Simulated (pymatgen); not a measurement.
# Powder pattern of EuPtGe₃

EuPtGe₃ is tetragonal, space group I4mm (No. 107). What is shown is a simulation from the crystal structure: neutrons of 1.1545 Å, from 0° to 45°, kinematic theory, the atoms at rest. Lines under 0.5 % of the strongest are left out.

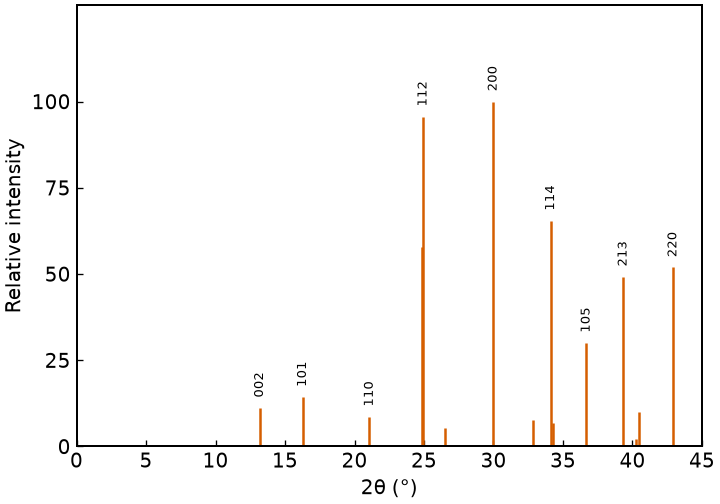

## Questions

1. Where would the line at 42.91° stand with neutrons of 1.8 Å?
2. Which spacing of lattice planes gives the strongest line?
3. (200) stands at 29.98° and (002) at 13.18°. What are a and c of this tetragonal cell?

## Answers

1. The spacing stays at 1.578 Å, so sin θ = 1.8 / (2 × 1.578) = 0.5703 and 2θ = 69.5°.
2. d = λ / (2 sin θ) = 1.1545 / (2 × sin 14.990°) = 2.232 Å; the planes are (200).
3. (200) gives a = d√(h² + k²) = 2.232 × 2.000 = 4.46 Å; (002) gives c = 2d = 2 × 5.031 = 10.06 Å.

Measured cost: 1.3 s on 1 thread of Arm Neoverse V2, shared host (pymatgen, neutron powder pattern, EuGe3Pt).
